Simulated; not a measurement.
# CaV2O6 (C2/m): the host for defect calculations, part 3 of 4

Before any defect goes in: CaV2O6 (C2/m) at rest, and how it screens a charge.

Plane-wave PAW DFT, PBEsol; relaxation of the host's cell and atoms; PAW set soft_1 (the session's first sound run).

So far. Step 3 (Dielectric tensors of the host): The principal values of the electronic dielectric tensor are 3.38, 3.74 and 4.53. The principal values of the static dielectric tensor are 7.44, 9.31 and 17.04.

**4. Defect free supercell relaxed in its symmetry**

This step: plane-wave PAW DFT, PBEsol; relaxation of the defect-free supercell in its symmetry; PAW set soft_1.

System of this step: CaV2O6 (C2/m). The structure is monoclinic, space group C2/m (No. 12). The conventional cell has a = 10.396 Å, b = 3.617 Å, c = 7.166 Å, α = 90.00°, β = 102.12°, γ = 90.00°. Nearest to Ca lie 6 O at 2.31 to 2.34 Å. Nearest to V lie 5 O at 1.62 to 1.99 Å. Nearest to O lie 3 V at 1.89 to 1.99 Å. Nearest to O lie 1 V at 1.68 Å and 2 Ca at 2.34 Å. O has 1 V at 1.62 Å and 1 Ca at 2.31 Å nearest. Farther neighbours and most contacts between anions are not listed.

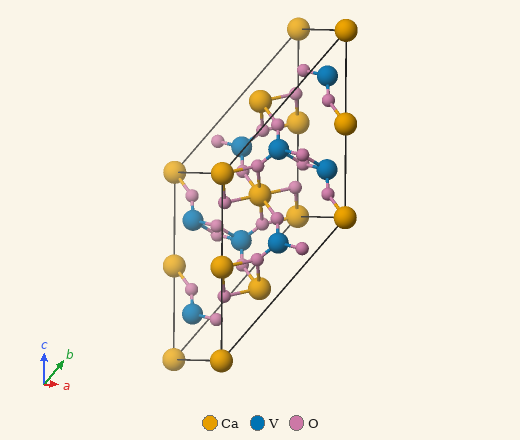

The cell of this step (calcium orange, vanadium blue, oxygen pink). Bonds to atoms that aren't drawn are left out. Some periodic images of atoms are drawn too.

The input, pristine.symmetric/input.yaml:

```yaml
crystal:
  lattice:
    - [-1.6464331407, 3.6173979446, 6.9743568147]
    - [8.747671478, 0.0, 7.1848504977]
    - [10.3941046187, 3.6173979446, 0.2104936831]
  atoms:
    - { symbol: Ca, position: [0.0, 0.0, 0.0] }
    - { symbol: Ca, position: [0.0, 0.0, 0.5] }
    - { symbol: Ca, position: [0.5, 0.5, 0.0] }
    - { symbol: Ca, position: [0.5, 0.5, 0.5] }
    - { symbol: V, position: [0.214780603, 0.4599957888, 0.285219397] }
    - { symbol: V, position: [0.214780603, 0.4599957888, 0.785219397] }
    - { symbol: V, position: [0.714780603, 0.9599957888, 0.285219397] }
    - { symbol: V, position: [0.714780603, 0.9599957888, 0.785219397] }
    - { symbol: V, position: [0.285219397, 0.0400042112, 0.214780603] }
    - { symbol: V, position: [0.285219397, 0.0400042112, 0.714780603] }
    - { symbol: V, position: [0.785219397, 0.5400042112, 0.214780603] }
    - { symbol: V, position: [0.785219397, 0.5400042112, 0.714780603] }
    - { symbol: O, position: [0.4221583907, 0.1815140663, 0.0778416093] }
    - { symbol: O, position: [0.4221583907, 0.1815140663, 0.5778416093] }
    - { symbol: O, position: [0.9221583907, 0.6815140663, 0.0778416093] }
    - { symbol: O, position: [0.9221583907, 0.6815140663, 0.5778416093] }
    - { symbol: O, position: [0.0778416093, 0.3184859337, 0.4221583907] }
    - { symbol: O, position: [0.0778416093, 0.3184859337, 0.9221583907] }
    - { symbol: O, position: [0.5778416093, 0.8184859337, 0.4221583907] }
    - { symbol: O, position: [0.5778416093, 0.8184859337, 0.9221583907] }
    - { symbol: O, position: [0.2468831726, 0.6180007453, 0.2531168274] }
    - { symbol: O, position: [0.2468831726, 0.6180007453, 0.7531168274] }
    - { symbol: O, position: [0.7468831726, 0.1180007453, 0.2531168274] }
    - { symbol: O, position: [0.7468831726, 0.1180007453, 0.7531168274] }
    - { symbol: O, position: [0.320323137, 0.4282101063, 0.179676863] }
    - { symbol: O, position: [0.320323137, 0.4282101063, 0.679676863] }
    - { symbol: O, position: [0.820323137, 0.9282101063, 0.179676863] }
    - { symbol: O, position: [0.820323137, 0.9282101063, 0.679676863] }
    - { symbol: O, position: [0.2531168274, 0.8819992547, 0.2468831726] }
    - { symbol: O, position: [0.2531168274, 0.8819992547, 0.7468831726] }
    - { symbol: O, position: [0.7531168274, 0.3819992547, 0.2468831726] }
    - { symbol: O, position: [0.7531168274, 0.3819992547, 0.7468831726] }
    - { symbol: O, position: [0.179676863, 0.0717898937, 0.320323137] }
    - { symbol: O, position: [0.179676863, 0.0717898937, 0.820323137] }
    - { symbol: O, position: [0.679676863, 0.5717898937, 0.320323137] }
    - { symbol: O, position: [0.679676863, 0.5717898937, 0.820323137] }
basis:
  ecutwfc: 420
  xc_grid: 2
hamiltonian:
  xc: pbesol
  pseudopotentials: { kind: paw, paw: { folder: soft_1 }, xc_functional: pbe }
kpoints:
  mp_grid: { grid: [1, 1, 1] }
scf:
  occupations: { method: fermi_dirac, width: 0.01 }
  max_iter: 100
  lower_state_search: "off"
output:
  forces: true
relax:
  f_tol: 0.015
  max_steps: 60
  escape_saddle: false
checkpoint:
  write: "../pristine.symmetric.run"
  compress: false
  write_wavefunctions: false
  write_every: 100000
```

Launch:

```console
dft run input.yaml --threads 8 --pin off --max-ram 17899MiB --backend cpu --events-out ev --progress --plain --runs-dir out
```

Numbers of over 12 decimals in the logs are rounded to 6 here.

Output:

```text
[...]
Crystal: 36 atoms, lattice volume = 526.974 Å³
Basis set: ecut = 420 eV, 10297 PW (Γ), exchange–correlation on 108×160×150 points (8 copies of the dense FFT grid, shifted against one another)
Bands: 180, of which v1, the nominal top of the filled ones, is band 144 counted from 1 (143 counted from 0)
Symmetry: 16 space group operations
[...]
k-points: 1
[...]
SCF iter   1: F=—  HF=-43761.433049 eV  |F-HF|=—  |Δ(HF+E_count)|=         —  Δρ=6.18e-2  dr2=2.81e1  ethr=3.10e-3  ⟨swp⟩=8.0  Hψ=749  notcnv=0  defer=4
[...]
SCF iter  13: F=-43752.730977 eV  HF=-43752.730977 eV  |F-HF|=5.31e-8  |Δ(HF+E_count)|=   3.61e-6  Δρ=1.24e-5  dr2=1.10e-6  ethr=1.95e-9  ⟨swp⟩=2.0  Hψ=564  notcnv=0
SCF 1 converged in 13 iterations: F = -43752.730977 eV  dr2 = 1.10e-6
[...]
relax step   1: F+E_penalty+E_count = -43752.73097743 eV  Δ(F+E_penalty+E_count) = +0.000e0 eV  max|allowed force component| = 3.222e-1 eV/Å  Δτ_max = 0.0000 Å  (13 SCF iters, dr2 threshold 5.63e-6 eV, accepted)
[...]
relax step   2: F+E_penalty+E_count = -43752.75088413 eV  Δ(F+E_penalty+E_count) = -1.991e-2 eV  max|allowed force component| = 1.756e-1 eV/Å  Δτ_max = 0.0084 Å  (5 SCF iters, dr2 threshold 6.49e-6 eV, accepted)
relax step   3: F+E_penalty+E_count = -43752.76372987 eV  Δ(F+E_penalty+E_count) = -1.285e-2 eV  max|allowed force component| = 3.220e-2 eV/Å  Δτ_max = 0.0137 Å  (7 SCF iters, dr2 threshold 1.93e-6 eV, accepted)
relax step   4: F+E_penalty+E_count = -43752.76420731 eV  Δ(F+E_penalty+E_count) = -4.774e-4 eV  max|allowed force component| = 3.787e-2 eV/Å  Δτ_max = 0.0056 Å  (8 SCF iters, accepted)
relax step   5: F+E_penalty+E_count = -43752.76615835 eV  Δ(F+E_penalty+E_count) = -1.951e-3 eV  max|allowed force component| = 2.268e-2 eV/Å  Δτ_max = 0.0085 Å  (8 SCF iters, accepted)
SCF iter   1: F=—  HF=-43752.767329 eV  |F-HF|=—  |Δ(HF+E_count)|=         —  Δρ=1.14e-3  dr2=4.65e-3  ethr=1.66e-5  ⟨swp⟩=3.0  Hψ=345  notcnv=0  defer=28
[...]
SCF iter   9: F=-43752.767411 eV  HF=-43752.767411 eV  |F-HF|=1.75e-8  |Δ(HF+E_count)|=   1.32e-8  Δρ=1.01e-6  dr2=6.30e-9  ethr=3.47e-11  ⟨swp⟩=2.0  Hψ=495  notcnv=0
SCF 6 converged in 9 iterations: F = -43752.767411 eV  dr2 = 6.30e-9
relax step   6: F+E_penalty+E_count = -43752.76741134 eV  Δ(F+E_penalty+E_count) = -1.253e-3 eV  max|allowed force component| = 5.156e-3 eV/Å  Δτ_max = 0.0144 Å  (9 SCF iters, accepted)
SCF converged after 9 iterations
Free energy (F): -43752.767411 eV
[...]
Internal energy: -43752.767411 eV  (E = F + TS)
E sigma→0 (E₀):  -43752.767411 eV
Fermi energy:    5.038928 eV
[...]
--- Forces (eV/Å), atoms counted from 1 ---
  atom   1  Ca     0.00000000     0.00000000    -0.00000000
  atom   2  Ca     0.00000000    -0.00000000    -0.00000000
  atom   3  Ca     0.00000000    -0.00000000     0.00000000
  atom   4  Ca    -0.00000000     0.00000000    -0.00000000
  atom   5  V      0.00148800     0.00000000    -0.00474415
  atom   6  V      0.00148800     0.00000000    -0.00474415
  atom   7  V      0.00148800     0.00000000    -0.00474415
  atom   8  V      0.00148800     0.00000000    -0.00474415
  atom   9  V     -0.00148800    -0.00000000     0.00474415
  atom  10  V     -0.00148800    -0.00000000     0.00474415
  atom  11  V     -0.00148800    -0.00000000     0.00474415
  atom  12  V     -0.00148800    -0.00000000     0.00474415
  atom  13  O     -0.00033593     0.00000000    -0.00459441
  atom  14  O     -0.00033593     0.00000000    -0.00459441
  atom  15  O     -0.00033593     0.00000000    -0.00459441
  atom  16  O     -0.00033593     0.00000000    -0.00459441
  atom  17  O      0.00033593    -0.00000000     0.00459441
  atom  18  O      0.00033593    -0.00000000     0.00459441
  atom  19  O      0.00033593    -0.00000000     0.00459441
  atom  20  O      0.00033593    -0.00000000     0.00459441
  atom  21  O      0.00387963     0.00000000    -0.00010818
  atom  22  O      0.00387963     0.00000000    -0.00010818
  atom  23  O      0.00387963     0.00000000    -0.00010818
  atom  24  O      0.00387963     0.00000000    -0.00010818
  atom  25  O     -0.00515580    -0.00000000     0.00027271
  atom  26  O     -0.00515580    -0.00000000     0.00027271
  atom  27  O     -0.00515580    -0.00000000     0.00027271
  atom  28  O     -0.00515580    -0.00000000     0.00027271
  atom  29  O     -0.00387963    -0.00000000     0.00010818
  atom  30  O     -0.00387963    -0.00000000     0.00010818
  atom  31  O     -0.00387963    -0.00000000     0.00010818
  atom  32  O     -0.00387963    -0.00000000     0.00010818
  atom  33  O      0.00515580     0.00000000    -0.00027271
  atom  34  O      0.00515580     0.00000000    -0.00027271
  atom  35  O      0.00515580     0.00000000    -0.00027271
  atom  36  O      0.00515580     0.00000000    -0.00027271
  max |Σ_I F_I| component: 5.20e-18 eV/Å
--- Relaxed structure (6 steps of the walk, 6 accepted, 0 SCFs on fresh bases) ---
  F+E_penalty+E_count = -43752.76741134 eV   max|allowed force component| = 5.156e-3 eV/Å
  atoms:
    - { symbol: Ca, position: [0, 0, 0] }
    - { symbol: Ca, position: [4.5102810375396984e-17, -6.938893903907228e-18, 0.500000] }
    - { symbol: Ca, position: [0.5, 0.5, 5.551115123125783e-17] }
    - { symbol: Ca, position: [0.5, 0.500000, 0.5] }
    - { symbol: V, position: [0.215620, 0.460097, 0.284380] }
    - { symbol: V, position: [0.215620, 0.460097, 0.784380] }
    - { symbol: V, position: [0.715620, 0.960097, 0.284380] }
    - { symbol: V, position: [0.715620, 0.960097, 0.784380] }
    - { symbol: V, position: [0.284380, 0.039903, 0.215620] }
    - { symbol: V, position: [0.284380, 0.039903, 0.715620] }
    - { symbol: V, position: [0.784380, 0.539903, 0.215620] }
    - { symbol: V, position: [0.784380, 0.539903, 0.715620] }
    - { symbol: O, position: [0.424821, 0.180549, 0.075179] }
    - { symbol: O, position: [0.424821, 0.180549, 0.575179] }
    - { symbol: O, position: [0.924821, 0.680549, 0.075179] }
    - { symbol: O, position: [0.924821, 0.680549, 0.575179] }
    - { symbol: O, position: [0.075179, 0.319451, 0.424821] }
    - { symbol: O, position: [0.075179, 0.319451, 0.924821] }
    - { symbol: O, position: [0.575179, 0.819451, 0.424821] }
    - { symbol: O, position: [0.575179, 0.819451, 0.924821] }
    - { symbol: O, position: [0.246903, 0.617750, 0.253097] }
    - { symbol: O, position: [0.246903, 0.617750, 0.753097] }
    - { symbol: O, position: [0.746903, 0.117750, 0.253097] }
    - { symbol: O, position: [0.746903, 0.117750, 0.753097] }
    - { symbol: O, position: [0.321169, 0.428183, 0.178831] }
    - { symbol: O, position: [0.321169, 0.428183, 0.678831] }
    - { symbol: O, position: [0.821169, 0.928183, 0.178831] }
    - { symbol: O, position: [0.821169, 0.928183, 0.678831] }
    - { symbol: O, position: [0.253097, 0.882250, 0.246903] }
    - { symbol: O, position: [0.253097, 0.882250, 0.746903] }
    - { symbol: O, position: [0.753097, 0.382250, 0.246903] }
    - { symbol: O, position: [0.753097, 0.382250, 0.746903] }
    - { symbol: O, position: [0.178831, 0.071817, 0.321169] }
    - { symbol: O, position: [0.178831, 0.071817, 0.821169] }
    - { symbol: O, position: [0.678831, 0.571817, 0.321169] }
    - { symbol: O, position: [0.678831, 0.571817, 0.821169] }
```

Wall time 6.8 s (8 threads of Arm Neoverse V2, shared host); peak memory 0.73 GiB; 44 s of CPU time.

Step by step:

```csv
step,energy less that of the first step (eV),largest force component (eV/Å)
1,0.0000,0.3222
2,-0.0199,0.1756
3,-0.0328,0.0322
4,-0.0332,0.0379
5,-0.0352,0.0227
6,-0.0364,0.0052
```

Forces are held to the 16 operations that the run works with; a distortion that breaks them can't arise in this run.

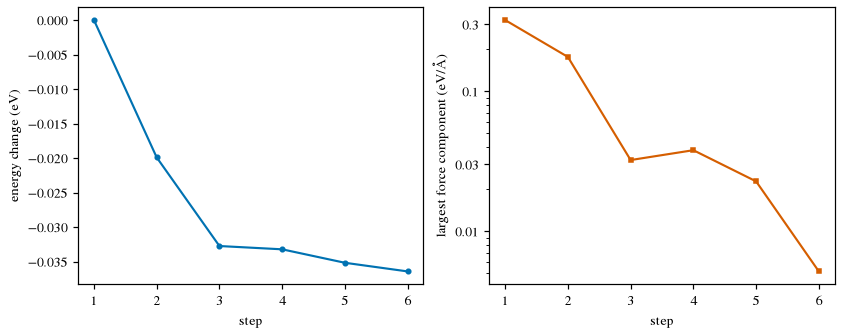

Energy and largest force along the relaxation.

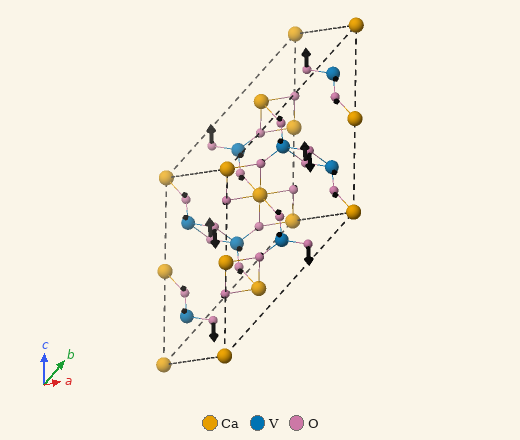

Displacements in the relaxation, exaggerated; the longest in the cell stands for 0.04 Å. Bonds to atoms that aren't drawn are left out. Some periodic images of atoms are drawn too.

The atoms that moved most (Å):

```csv
atom,dx,dy,dz,length
O19,0.041,0.000,-0.011,0.042
O20,0.041,0.000,-0.011,0.042
O18,0.041,0.000,-0.011,0.042
O16,-0.041,0.000,0.011,0.042
O15,-0.041,0.000,0.011,0.042
O14,-0.041,0.000,0.011,0.042
O13,-0.041,0.000,0.011,0.042
O17,0.041,0.000,-0.011,0.042
```

The relaxed structure:

```
Ca V O
1.0
    -1.64643    3.61740    6.97436
     8.74767    0.00000    7.18485
    10.39410    3.61740    0.21049
Ca V O
4 8 24
Direct
  0.00000 0.00000 0.00000
  0.00000 0.00000 0.50000
  0.50000 0.50000 0.00000
  0.50000 0.50000 0.50000
  0.21562 0.46010 0.28438
  0.21562 0.46010 0.78438
  0.71562 0.96010 0.28438
  0.71562 0.96010 0.78438
  0.28438 0.03990 0.21562
  0.28438 0.03990 0.71562
  0.78438 0.53990 0.21562
  0.78438 0.53990 0.71562
  0.42482 0.18055 0.07518
  0.42482 0.18055 0.57518
  0.92482 0.68055 0.07518
  0.92482 0.68055 0.57518
  0.07518 0.31945 0.42482
  0.07518 0.31945 0.92482
  0.57518 0.81945 0.42482
  0.57518 0.81945 0.92482
  0.24690 0.61775 0.25310
  0.24690 0.61775 0.75310
  0.74690 0.11775 0.25310
  0.74690 0.11775 0.75310
  0.32117 0.42818 0.17883
  0.32117 0.42818 0.67883
  0.82117 0.92818 0.17883
  0.82117 0.92818 0.67883
  0.25310 0.88225 0.24690
  0.25310 0.88225 0.74690
  0.75310 0.38225 0.24690
  0.75310 0.38225 0.74690
  0.17883 0.07182 0.32117
  0.17883 0.07182 0.82117
  0.67883 0.57182 0.32117
  0.67883 0.57182 0.82117
```

The relaxation ends 1.0 meV an atom lower, with a largest force component of 0.0052 eV/Å.

(Continued in part 4 of 4.)

[Logs are printed without paths, hosts, clocks, repeated set-up lines and the standing remarks that a program may print on its own settings, such as how far it seeks lower states.]

[Hosts, paths, dates, database ids (printed as entryN), source tags and the programs' standing remarks are cut or masked in the printed files.]

[Runs of the host that timed out are not shown.]

[For some hosts the program warned that the k-mesh of the response run may be too coarse for force constants and the static dielectric constant; such warnings are not always shown.]
